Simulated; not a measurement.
# Ti on the Te site in In₆TeO₁₂: how the atoms around it move

Ti on the Te site in In₆TeO₁₂, a crystal with space group R3̄: charge state −2, in a supercell of 57 atoms. The atoms were relaxed with PBEsol.

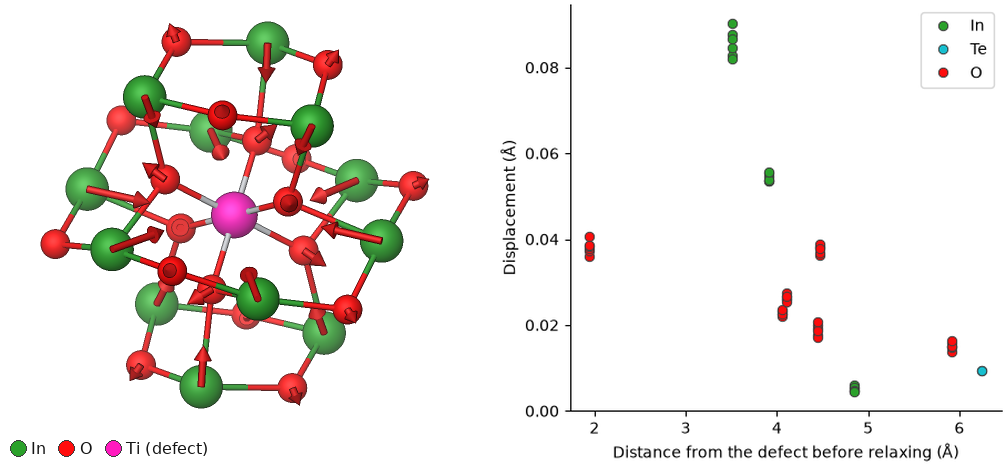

Left: the surroundings of the defect before relaxing, with arrows 17 times as long as the displacements. Right: how far each other atom moves.

The nearest neighbours of the Ti atom are six O. Their distance from it grows from 1.95 to 1.98 Å on average. The largest displacement of another atom is 0.09 Å; beyond 4.5 Å, half the shortest distance between a defect and its periodic image, no atom moves by more than 0.02 Å.

The run (relaxation of atoms, PBEsol, TiIn18Te2O36, 57 atoms, charge -2, k-mesh 1×1×1, cutoff 420 eV) took 24 s on 4 threads of Arm Neoverse V2, shared host.
